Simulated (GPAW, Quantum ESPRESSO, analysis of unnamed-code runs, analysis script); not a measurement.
# In_Al in AlP (F-43m): levels and formation energies (GPAW)

At which Fermi levels does In_Al in AlP (F-43m) change its charge? Model: a cell of 54 host atoms with 1 Al taken out and 1 In put in.

Program: GPAW 26.7.0. Level of theory: GPAW plane-wave PAW DFT, PBEsol. Results are calculated unless marked as measured.

## (1) Set-up

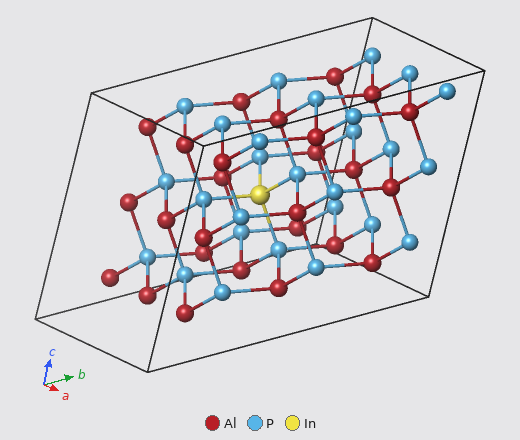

Start, viewed slightly off an axis; aluminium red, phosphorus blue, indium yellow.

The cell holds 54 atoms: 26 Al, 27 P and 1 In. Its edges and angles: a = 11.598 Å, b = 11.598 Å, c = 11.598 Å, α = 60.0°, β = 60.0°, γ = 60.0°. It derives from AlP (space group F-43m). Nearest the centre at fractional (0.333, 0.667, 0.667): In35 at 0.00 Å, P30 at 2.37 Å, P34 at 2.37 Å, P18 at 2.37 Å, P36 at 2.37 Å, Al23 at 3.87 Å, Al31 at 3.87 Å, Al5 at 3.87 Å.

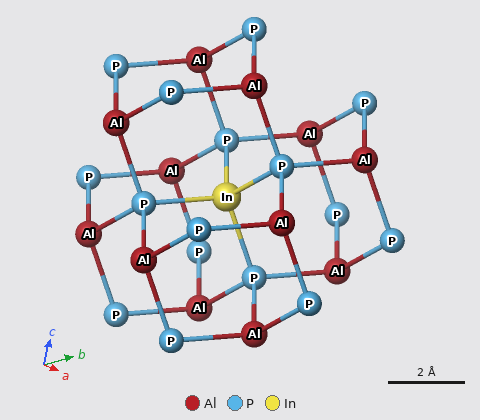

The atoms within 5 Å of the centre.

Structure file:

```xyz
54
Lattice="0.0000 8.2014 8.2014 8.2014 0.0000 8.2014 8.2014 8.2014 0.0000" Properties=species:S:1:pos:R:3 pbc="T T T"
Al    0.0000    0.0000    0.0000
P     1.3669    1.3669    1.3669
Al    2.7338    2.7338    0.0000
P     4.1007    4.1007    1.3669
Al    5.4676    5.4676    0.0000
P     6.8345    6.8345    1.3669
Al    2.7338    0.0000    2.7338
P     4.1007    1.3669    4.1007
Al    5.4676    2.7338    2.7338
P     6.8345    4.1007    4.1007
Al    8.2014    5.4676    2.7338
P     9.5683    6.8345    4.1007
Al    5.4676    0.0000    5.4676
P     6.8345    1.3669    6.8345
Al    8.2014    2.7338    5.4676
P     9.5683    4.1007    6.8345
Al   10.9352    5.4676    5.4676
P    12.3020    6.8345    6.8345
Al    0.0000    2.7338    2.7338
P     1.3669    4.1007    4.1007
Al    2.7338    5.4676    2.7338
P     4.1007    6.8345    4.1007
Al    5.4676    8.2014    2.7338
P     6.8345    9.5683    4.1007
Al    2.7338    2.7338    5.4676
P     4.1007    4.1007    6.8345
Al    5.4676    5.4676    5.4676
P     6.8345    6.8345    6.8345
Al    8.2014    8.2014    5.4676
P     9.5683    9.5683    6.8345
Al    5.4676    2.7338    8.2014
P     6.8345    4.1007    9.5683
Al    8.2014    5.4676    8.2014
P     9.5683    6.8345    9.5683
In   10.9352    8.2014    8.2014
P    12.3020    9.5683    9.5683
Al    0.0000    5.4676    5.4676
P     1.3669    6.8345    6.8345
Al    2.7338    8.2014    5.4676
P     4.1007    9.5683    6.8345
Al    5.4676   10.9352    5.4676
P     6.8345   12.3020    6.8345
Al    2.7338    5.4676    8.2014
P     4.1007    6.8345    9.5683
Al    5.4676    8.2014    8.2014
P     6.8345    9.5683    9.5683
Al    8.2014   10.9352    8.2014
P     9.5683   12.3020    9.5683
Al    5.4676    5.4676   10.9352
P     6.8345    6.8345   12.3020
Al    8.2014    8.2014   10.9352
P     9.5683    9.5683   12.3020
Al   10.9352   10.9352   10.9352
P    12.3020   12.3020   12.3020
```

Known beforehand: the electronic dielectric constant, 8.58, and the static one, 10.80, from a response run on this crystal (DFPT, PBEsol, ph.x of Quantum ESPRESSO) at that run's own cell.

The cell's shortest repeat is 11.6 Å.

## (2) GPAW: the charge states

Each charge needs its own total energy at its own relaxed structure. GPAW starts from the structures that Quantum ESPRESSO relaxed in the same cell. A uniform background keeps charged cells neutral.

Method: GPAW plane-wave PAW DFT, PBEsol. One state in full; the table below says how the others differ.

Contents of run.py:

```python
import numpy as np
from ase.io import read, write
from ase.parallel import parprint, world
from gpaw import GPAW, PW
from gpaw import setup_paths
from ase.optimize import BFGS

setup_paths.insert(0, '.')
atoms = read('POSCAR')
magmoms = np.zeros(len(atoms))
magmoms[[34, 33, 29, 17, 35]] = 1 / 5
atoms.set_initial_magnetic_moments(magmoms)
calc = GPAW(mode=PW(550),
            xc='PBEsol',
            kpts=[[0.25, 0.25, 0.25]],
            charge=-1,
            occupations={'name': 'fermi-dirac', 'width': 0.001, 'fixmagmom': True},
            nbands=122,
            convergence={'density': 1e-05, 'forces': 0.001},
            maxiter=150,
            symmetry='off',
            txt='gpaw.txt')
atoms.calc = calc
opt = BFGS(atoms, trajectory='relax.traj', logfile='-')
done = opt.run(fmax=0.025, steps=80)
parprint('Converged:', done)
energy = atoms.get_potential_energy()
forces = atoms.get_forces()
parprint(f'Energy: {energy:.6f} eV, largest force {np.linalg.norm(forces, axis=1).max():.4f} eV/A')
calc.write('gs.gpw')
write('final.xyz', atoms)
parprint('Moments:', atoms.get_magnetic_moments().round(3))
for s in range(calc.get_number_of_spins()):
    parprint('Levels (eV), spin', s, calc.get_eigenvalues(kpt=0, spin=s)[-16:].round(3))
field = calc.get_electrostatic_potential()
if world.rank == 0:
    np.save('potential.npy', field)
field = calc.get_pseudo_density()
if world.rank == 0:
    np.save('density.npy', field)
field = calc.get_pseudo_density(spin=0) - calc.get_pseudo_density(spin=1)
if world.rank == 0:
    np.save('spin.npy', field)
```

Contents of POSCAR:

```
Al P  Al P  Al P  Al P  Al P  Al P  Al P  Al P  Al P  Al P  Al P  Al P  Al P  Al P  Al P  Al P  Al P  In P  Al P  Al P  Al P  Al P  Al P  Al P  Al P  Al P  Al P 
 1.0000000000000000
     0.0000000000000000    8.2013631478790092    8.2013631478790092
     8.2013631478790092    0.0000000000000000    8.2013631478790092
     8.2013631478790092    8.2013631478790092    0.0000000000000000
 Al  P   Al  P   Al  P   Al  P   Al  P   Al  P   Al  P   Al  P   Al  P   Al  P   Al  P   Al  P   Al  P   Al  P   Al  P   Al  P   Al  P   In  P   Al  P   Al  P   Al  P   Al  P   Al  P   Al  P   Al  P   Al  P   Al  P  
   1   1   1   1   1   1   1   1   1   1   1   1   1   1   1   1   1   1   1   1   1   1   1   1   1   1   1   1   1   1   1   1   1   1   1   1   1   1   1   1   1   1   1   1   1   1   1   1   1   1   1   1   1   1
Direct
  0.0002899445406266 -0.0000712648241974 -0.0003057443685867
  0.0841358042943467  0.0831914914542734  0.0829973591830334
[... 10 atom lines left out ...]
 -0.0016838860697787  0.6667404310922387  0.0019148406148987
[... 3 atom lines left out ...]
 -0.0002962143088428  0.6653434510305816  0.6650220162032950
  0.0694860917752436  0.7545098593554406  0.7539955940153019
[... 2 atom lines left out ...]
  0.3334561901318610  0.0022550876503103  0.3312883110315936
[... 3 atom lines left out ...]
  0.3332767946119916  0.3317629893152699  0.0019076598932995
[... 3 atom lines left out ...]
  0.3317626477668131  0.3332900859840504  0.6650973038027564
  0.4209010055625831  0.4031029990565707  0.7540345833694749
[... 2 atom lines left out ...]
  0.3319750536322839  0.6652767695716093  0.3329098427176496
  0.4210662398774363  0.7544103674569630  0.4025485774991295
  0.3336411546386224  0.6672654775135901  0.6666964477953315
  0.4220167788501559  0.7555485591977710  0.7551003367586118
[... 10 atom lines left out ...]
  0.6688250284272769  0.3316230463969625  0.6665376366751447
[... 6 atom lines left out ...]
  0.7506046370293972  0.7501848874911691  0.7499142241297176
```

The run is started by

```console
$ gpaw-setup -f PBEsol Al In P
$ OMP_NUM_THREADS=1 mpirun -n 4 gpaw python run.py > stdout
```

Output:

```text
[shortened: banners, details of potentials and solvers, and blank lines are left out]
Input parameters:
  mode=PW(ecut=550.0),
  charge=-1,
  convergence={'density': 1e-05, 'forces': 0.001},
  kpts=KPoints(kpts=array([[0.25, 0.25, 0.25]])),
  maxiter=150,
  nbands=122,
  occupations=Occupations(name='fermi-dirac', width=0.001, fixmagmom=True),
  symmetry=Symmetry(point_group=False, time_reversal=False),
  xc=XC(name='PBEsol')
Atoms  # Å, Bohr magnetons
|    | symbol |         x |         y |         z |    initial magnetic moments |
|  0 |     Al | -0.003092 | -0.000130 |  0.001793 | ( 0.0000,  0.0000,  0.0000) |
[...]
Unit cell  # Å
| periodic |        x |        y |        z |   lengths |    angles |
|      yes | 0.000000 | 8.201363 | 8.201363 | 11.598479 | 60.000000 |
|      yes | 8.201363 | 0.000000 | 8.201363 | 11.598479 | 60.000000 |
|      yes | 8.201363 | 8.201363 | 0.000000 | 11.598479 | 60.000000 |
Number of symmetries: 1
|   | kind |            matrix            |
| 0 |  E   |  1, 0, 0,  0, 1, 0,  0, 0, 1 |
BZ-sampling:
  Number of BZ points: 1
  Number of IBZ points: 1
K-points  # in reciprocal-cell coordinates
|   |                                coordinates |     weight |
| 0 | (  0.25000000,   0.25000000,   0.25000000) | 1.00000000 |
Plane wave coefficients: 32295
Cutoff: 550.0 eV
Spin-components: 2 (collinear spins)
Bands:           122
Projectors:      271
Spin-degeneracy: 1
Datatype:        complex128
Density:
  Valence electrons: 226.0
  Components: 2
  Grid points: [63 63 63]
  Charge: -1.0  # |e|
Potential:
  Grid points: [63 63 63]
species:
  Al:
    valence: 3
[...]
Energy contributions:
  Kinetic:         445.552511
  Coulomb:        -373.793659
  Zero:             -0.405065
  External:          0.000000
  Xc:             -354.348489
  Entropy:          -0.000000
[...]
Free energy:    -282.994702
  Extrapolated:   -282.994702
[...]
Total magnetic moment: (0.000000, 0.000000, 1.000000)
Local magnetic moments
|        x |        y |         z |
| 0.000000 | 0.000000 |  0.005760 |  # Al   0
[...]
Fermi levels: 6.249, 5.604
[...]
| band index |      eig [eV] | occ [0-1] |      eig [eV] | occ [0-1] |
|          0 |        -9.424 |     1.000 |        -9.422 |     1.000 |
[...]
Gap: 0.088 eV
[...]
Forces  # eV/Ang
|        x |        y |        z |
|  0.01538 | -0.00994 | -0.01047 |  # Al   0
[...]
SCF iterations
|iter     | |      energy | eigst |  dens |force |  magmom |
[...]
Converged in 9 steps
[...]
Energy contributions relative to reference atoms: (reference = -581992.007179)
Energy contributions:
  Kinetic:         445.545181
  Coulomb:        -373.786834
  Zero:             -0.404857
  External:          0.000000
  Xc:             -354.348890
  Entropy:          -0.000000
[...]
Free energy:    -282.995399
  Extrapolated:   -282.995399
[...]
Total magnetic moment: (0.000000, 0.000000, 0.999999)
Local magnetic moments
|        x |        y |         z |
| 0.000000 | 0.000000 |  0.005746 |  # Al   0
[...]
Fermi levels: 6.249, 5.604
[...]
| band index |      eig [eV] | occ [0-1] |      eig [eV] | occ [0-1] |
|          0 |        -9.430 |     1.000 |        -9.428 |     1.000 |
[...]
Gap: 0.086 eV
[...]
Forces  # eV/Ang
|        x |        y |        z |
| -0.00134 | -0.00048 | -0.00104 |  # Al   0
[key lines of the parts left out:]
dipole moment: (-85.527355, 22.848496, -4.610051)  # |e|*Ang
```

It took 4.9 min on 4 MPI ranks of Arm Neoverse V2, shared host; peak memory 2.8 GiB.

The runs, on 4 MPI ranks of Arm Neoverse V2, shared host:

```
charge  moment held (μB)                      k-points    occupations    outcome  force calls  largest force component (eV/Å)     time
     0           no spin        one point at (¼, ¼, ¼)  0.001 eV wide  converged            3                           0.014  2.2 min
     0           no spin  2×2×2 shifted by half a step  0.001 eV wide  converged            1                           0.073   15 min
    −1                 1        one point at (¼, ¼, ¼)  0.001 eV wide  converged            3                          0.0073  4.9 min
    −1                 1  2×2×2 shifted by half a step  0.001 eV wide  converged            1                            0.11   24 min
    +1                 1        one point at (¼, ¼, ¼)  0.001 eV wide  converged            7                           0.014   15 min
    +1                 1  2×2×2 shifted by half a step  0.001 eV wide    timeout            -                               -   17 min
```

## (3) Corrections and levels

A charged cell interacts with its periodic copies and the background. The energy of a point charge, screened by the host's static dielectric constant, removes the leading part. The potential at far atoms (Gaussian weight of 0.7 Å), less the host's and less the model's, gives a shift, which enters times the charge.

The host is the defect-free supercell at the same k-points; band edges come from the unit cell, dense mesh. Chemical potentials: Al (fcc), In (body-centred tetragonal) and P (black phosphorus), in the same program.

GPAW, by state, in eV:

```
charge  moment (μB)  energy over the host, electrons at the valence top  point-charge term  shift at far sites  its spread  correction
     0            0                                               1.718              0.000               0.066       0.003       0.000
    −1            1                                               3.580              0.186               0.125       0.023       0.061
```

Potentials at atomic sites for charge −1, some of the atoms:

```
atom  distance from the model charge, at the starting site (Å)  potential less the host's (eV)  point-charge model (eV)
 P30                                                     2.492                           0.024                    0.178
 P36                                                     2.515                           0.031                    0.174
Al17                                                     3.886                           0.068                    0.010
Al47                                                     3.888                           0.057                    0.010
Al51                                                     3.891                           0.057                    0.009
Al23                                                     3.897                           0.059                    0.009
  P4                                                     4.527                           0.044                   -0.027
 P14                                                     4.534                           0.035                   -0.028
  P6                                                     4.536                           0.035                   -0.028
 P16                                                     4.544                           0.064                   -0.028
Al39                                                     5.467                           0.069                   -0.063
Al45                                                     5.487                           0.069                   -0.063
 P32                                                     5.952                           0.048                   -0.052
 P42                                                     5.956                           0.044                   -0.052
Al41                                                     6.688                           0.065                   -0.063
Al15                                                     6.691                           0.067                   -0.063
 P10                                                     7.096                           0.099                   -0.065
 P44                                                     7.100                           0.058                   -0.077
```

Levels between the charges obtained, the lowest state of each, in eV from the valence top:

```
 level  corrected  uncorrected
(0/−1)      1.923        1.862
```

Limit set by the element alone; other compounds of these elements are not counted. Chemical potentials from the elements' reference states: Al 0.00 eV, P -1.14 eV, In 0.00 eV. Formation energies (Al-rich), with the Fermi level at the valence top and at the conduction bottom (gap 1.45 eV):

```
charge  at valence top (eV)  at conduction bottom (eV)  correction included (eV)
     0                 0.83                       0.83                      0.00
    −1                 2.75                       1.30                      0.06
```

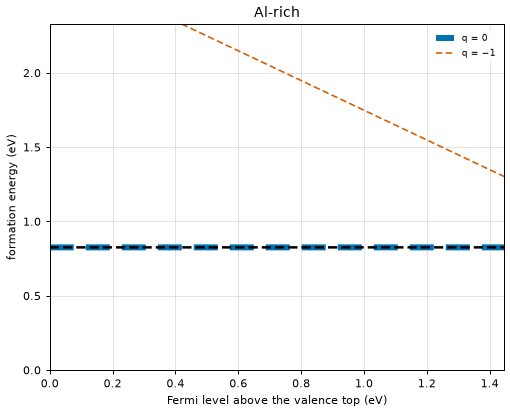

Formation energy against Fermi level; the thick line follows the lowest charge state.

Limit set by the element alone; other compounds of these elements are not counted. Chemical potentials from the elements' reference states: P 0.00 eV, Al -1.14 eV, In 0.00 eV. Formation energy by charge state (P-rich; gap 1.45 eV):

```
charge  at valence top (eV)  at conduction bottom (eV)  correction included (eV)
     0                -0.32                      -0.32                      0.00
    −1                 1.61                       0.16                      0.06
```

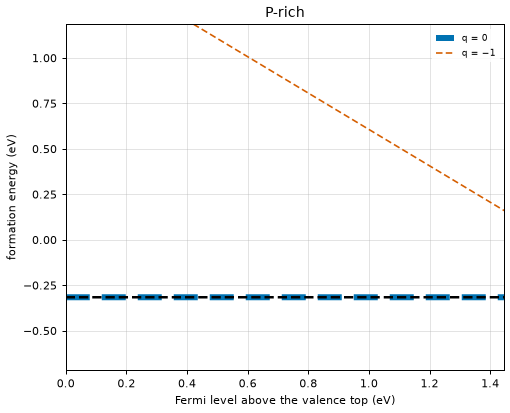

Formation energy against Fermi level; the thick line follows the lowest charge state.

## (4) Outcome

```
gap of the host                                                                                       : 1.45 eV
formation energy at charge 0, Fermi level at the valence top, the exchanged atoms from their elements : 0.83 eV
```

With GPAW, In_Al has no stable level inside the gap between charges −1 and 0 (the lowest state changes at (0/−1) 1.92 eV), in a gap of 1.45 eV. The largest correction, 0.061 eV at charge −1, is 0.186 eV from the point charge and -0.125 eV from the shift. Of the steps between neighbouring charges, (0/−1) (1.92 eV) lies outside the gap. Where such a step puts a carrier into a host band, it costs more at these k-points than at the band edge (no band-filling term is applied), and its value means little; where the carrier stays bound, the too small gap or a large relaxation puts the step outside. At charge −1 the farther half of the atoms holds 50 % of the site moments, so the unpaired carrier is spread over the cell. At charge −1 the highest filled level, taken at these k-points, reaches the height of the host's conduction bottom or passes it, so a bound state there is at best a resonance with the band. At the relaxations' single k-point the defect-free supercell missed the unit cell's energy by 0.09 eV an atom, so the energies were taken again on a 2×2×2 mesh, where forces reach 0.11 eV/Å: the structures are not quite minima there. Under P-rich conditions the lowest formation energy of the charges run is negative for Fermi levels from 0.00 to 1.45 eV. The foreign element is taken from its own standard phase; compounds that it forms with the host's elements would lower its chemical potential, for oxides and fluorides by several eV, and raise these energies as much. What this leaves open: PBEsol makes the gap too small and tends to spread out bound carriers; spin–orbit coupling, which can matter with heavy atoms, is left out; force components of up to 0.11 eV/Å remain in a run at the final settings.

[Logs are printed without paths, hosts, clocks, repeated set-up lines and the standing remarks that a program may print on its own settings, such as how far it seeks lower states.]

[Hosts, paths, dates, database ids (printed as entryN), source tags and the programs' standing remarks are cut or masked in the printed files.]

[Where a table of states has a column of steps, it counts the stored structures, which are thinned; the runs took as many ionic steps or more.]

[For some hosts the program warned that the k-mesh of the response run may be too coarse for force constants and the static dielectric constant; such warnings are not shown here.]

[This study's Quantum ESPRESSO runs used version 7.5.]
